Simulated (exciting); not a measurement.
# The Al K absorption edge of Al₂O₃, electron and core hole interacting

Corundum (Al₂O₃), trigonal, space group R3̄c (No. 167), a = 4.760 Å and c = 12.996 Å. The absorbing Al atom has six O at 1.85 to 1.97 Å as nearest neighbours. The all-electron program exciting solved the Bethe–Salpeter equation for the Al K edge on PBE bands, with 30 empty bands on 3 × 3 × 3 k-points and a Lorentzian half width of 0.45 eV. One curve leaves out the interaction between the excited electron and the core hole.

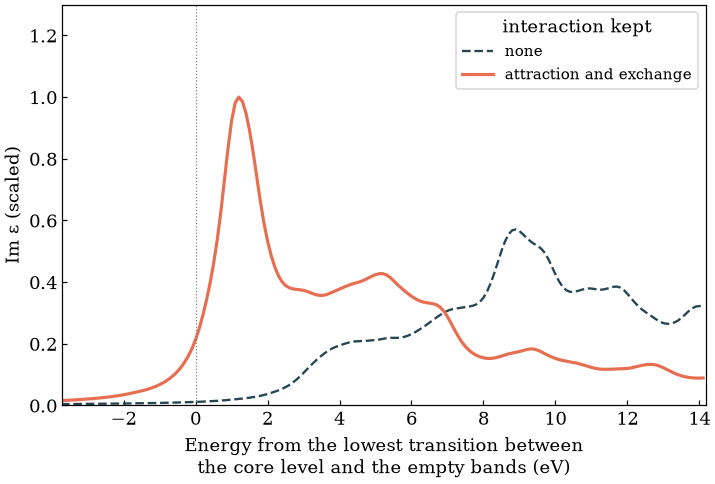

In the range drawn the curve without any interaction is highest at 8.9 eV, the one with the full interaction at 1.2 eV. Of the absorption drawn, the part below 3 eV rises from 4 to 44 %: the attraction between the electron and the hole moves weight down. The first bright line lies 0.3 eV above the plot's zero but 0.2 eV below the lowest transition that this mesh of k-points holds: the core hole attracts the electron, but whether it binds it this run doesn't tell. On 27 k-points such energies aren't converged. Leaving out the exchange part of the interaction changes the curve by at most 2 % of its height. Small wiggles at higher energy come partly from the coarse mesh. The computed onset is no measured edge energy, so only energy differences are shown.

Wall times in the study that this comes from, which may hold more runs than are used here (exciting, PBE, LAPW, Al2O3, 10 atoms, k-mesh 3×3×3), on shared hosts:

| run | empty bands | hardware | runs | wall time |
| --- | --- | --- | --- | --- |
| SCF | – | 4 MPI ranks of Arm Neoverse V2 | 2 | 78 s to 1.9 min each |
| core-level BSE | 30 | 4 MPI ranks of Arm Neoverse V2 | 1 | 11 min |
| independent-particle core spectrum, from stored matrix elements | 30 | 4 threads of Arm Neoverse V2 | 1 | 1.5 s |
| core-level BSE without exchange, from stored matrix elements | 30 | 4 threads of Arm Neoverse V2 | 1 | 3 s |

Each time is that of one step. Some steps read the files of earlier runs, which need not all be listed here.
